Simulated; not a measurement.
# Magnetic transition of KMnF₃ from computed couplings

KMnF₃, cubic, space group Pm3̄m (No. 221), with a = 4.189 Å. Exchange couplings were computed with PBE+U (a plane-wave cutoff of 420 eV and 3 × 6 × 6 k-points for the magnetic cell of 10 atoms), with U = 4 eV on Mn d, in the antiferromagnetic state. A classical Heisenberg model with these couplings (pairs out to 4.2 Å, 768 spins in a periodic cell) was then sampled by Monte Carlo. The order parameter is 1 when all spins follow the pattern of the state that the couplings come from.

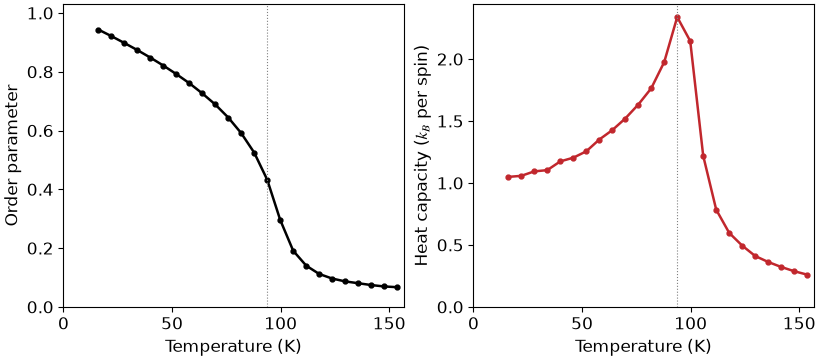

The heat capacity is highest at 94 K, and the order parameter falls through one half at 89 K. Mean-field theory with the same couplings gives 134 K, 42 % more: it leaves out fluctuations, and the small cell moves the peak down by a few per cent too. The heat capacity tends to about 1 k_B per spin at low temperature, as it must for classical spins; real, quantum spins freeze out and it goes to zero. In experiment too, the crystal is an antiferromagnet.

Run time: 53 s on 4 threads of AMD EPYC 9R05 (Zen 5), shared host (SCF, exchange couplings and bands, from a saved state, PBE+U, spin-polarised, KMnF3, 10 atoms, k-mesh 3×6×6, cutoff 420 eV). The earlier runs whose files it reads are not counted.
